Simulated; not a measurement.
# Monte Carlo simulation of the spins in FeCo

FeCo, cubic, space group Pm3̄m (No. 221), with a = 2.857 Å. Classical Heisenberg spins (432 of them), simulated by Monte Carlo with exchange couplings computed with PBEsol.

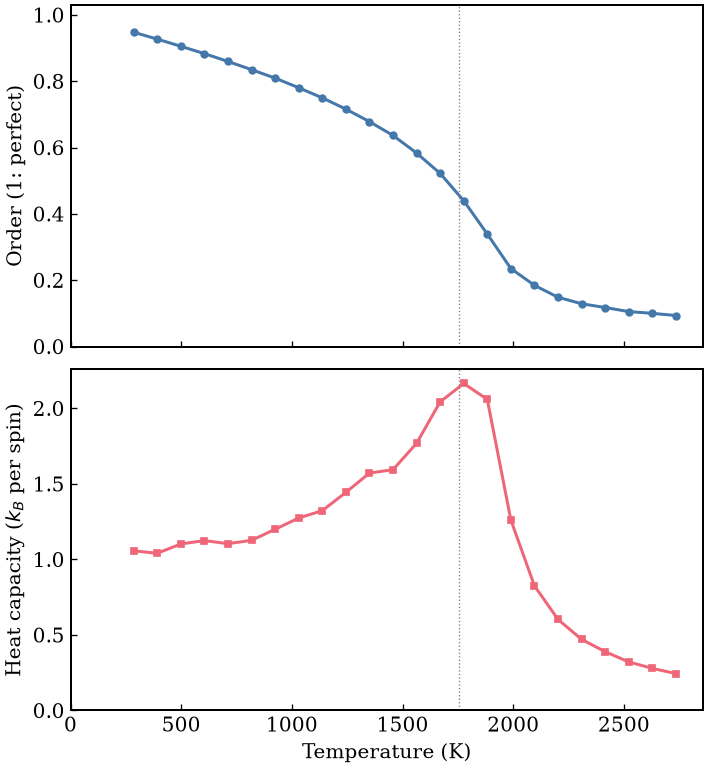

The heat capacity peaks near 1757 K, where the ferromagnetic order breaks down; the grid of temperatures makes this uncertain by some 106 K. Mean-field theory with the same couplings puts the transition at 2412 K, about 40 % higher, because it leaves out the fluctuations of neighbouring spins. Couplings and temperature belong to the order that was computed; the real material may order differently. Above the peak a little order remains because the simulated piece of crystal is finite, and the scatter of the points is statistical. Towards low temperature the heat capacity tends to one k_B per spin, not to zero: the spins are classical vectors.

Cost of the run (SCF, exchange couplings and bands, from a saved state, PBEsol, spin-polarised, FeCo, 2 atoms, k-mesh 14×14×14, cutoff 420 eV): 3.7 min of wall time on 4 threads of Arm Neoverse V1, shared host. The earlier runs whose files it reads are not counted.
